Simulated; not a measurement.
# The band structure of Bi₂Te₃

Tellurobismuthite (Bi₂Te₃) (space group R3̄m, No. 166); a = 4.449 Å and c = 32.056 Å. The bands below were taken from a PBE calculation by the program (a plane-wave cutoff of 420 eV and 9 × 9 × 9 k-points). Dots are the computed points. Zero is the top of the valence band.

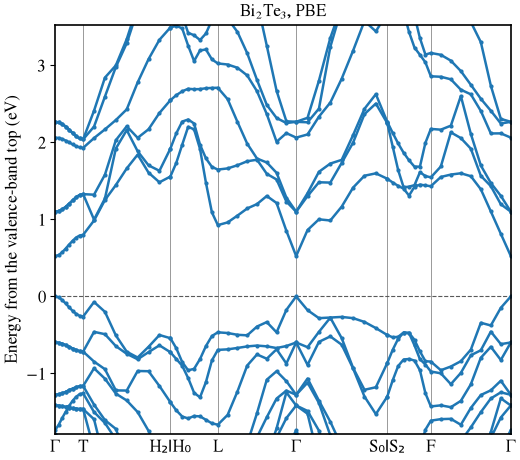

Both band edges lie at Γ on this path. The gap is 0.52 eV and direct on this path, to within 0.01 eV. No spin–orbit coupling is included, which for Bi and Te changes the bands noticeably.

```
point  highest filled (eV)  lowest empty (eV)  difference (eV)
    Γ                 0.00               0.52             0.52
    T                −0.26               0.80             1.06
   H₂                −0.54               1.56             2.10
   H₀                −0.54               1.56             2.10
    L                −0.47               0.93             1.39
   S₀                −0.50               1.53             2.03
   S₂                −0.50               1.53             2.03
    F                −0.85               1.43             2.28
```

Measured cost of the runs behind these results (PBE, Bi2Te3, 5 atoms, k-mesh 9×9×9, cutoff 420 eV), all on 4 threads of Arm Neoverse V2, shared host:

| run | dense mesh | wall time |
| --- | --- | --- |
| SCF | – | 9.6 s |
| SCF, dense-mesh levels and bands, from a saved state | 12×12×12 | 26 s |
